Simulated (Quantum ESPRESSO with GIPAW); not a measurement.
# Reading a static ³¹P powder pattern: LiH₂PO₄

LiH₂PO₄ (space group Pna2₁, No. 33). GIPAW with PBEsol, as programmed for Quantum ESPRESSO, gave the shielding tensors, after the atoms had been relaxed with PBEsol-D3(BJ) in the given cell. A straight line, fitted to 5 measured shifts of other solids with a scatter of 0.8 ppm, turns shielding into shift; the zero is 85 % H₃PO₄ in water. The plot shows what the P site would give in a powder that doesn't spin, from the shielding tensor alone; couplings to other nuclei are left out, and 1.7 ppm of broadening is added. The tensor is scaled by the slope of the line, as the shift is.

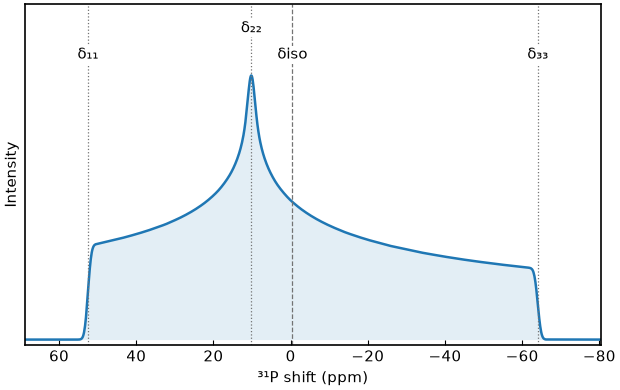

Each P atom has four O at 1.51 to 1.60 Å, none of them bridging. The pattern's two ends give δ₁₁ = 52.5 ppm and δ₃₃ = −64.0 ppm, its peak δ₂₂ = 10.2 ppm. The span is 116.5 ppm and the skew 0.27; the mean of the three, −0.4 ppm, is where the line stands under fast magic-angle spinning.

Values given without a source come from calculations.

Measured cost of this study's runs, whether or not they are used above (PBEsol, LiPH2O4, 32 atoms, k-mesh 3×2×2, cutoff 55 Ry), all on 4 MPI ranks of Arm Neoverse V1, shared host:

| program | run | wall time |
| --- | --- | --- |
| Quantum ESPRESSO's pw.x | SCF | 3.3 min |
| Quantum ESPRESSO's gipaw.x | NMR shieldings | 16 min |

Each time is that of one step. Some steps read the files of earlier runs, which need not all be listed here.

[This study's Quantum ESPRESSO runs used a patched development version (8.0dev).]
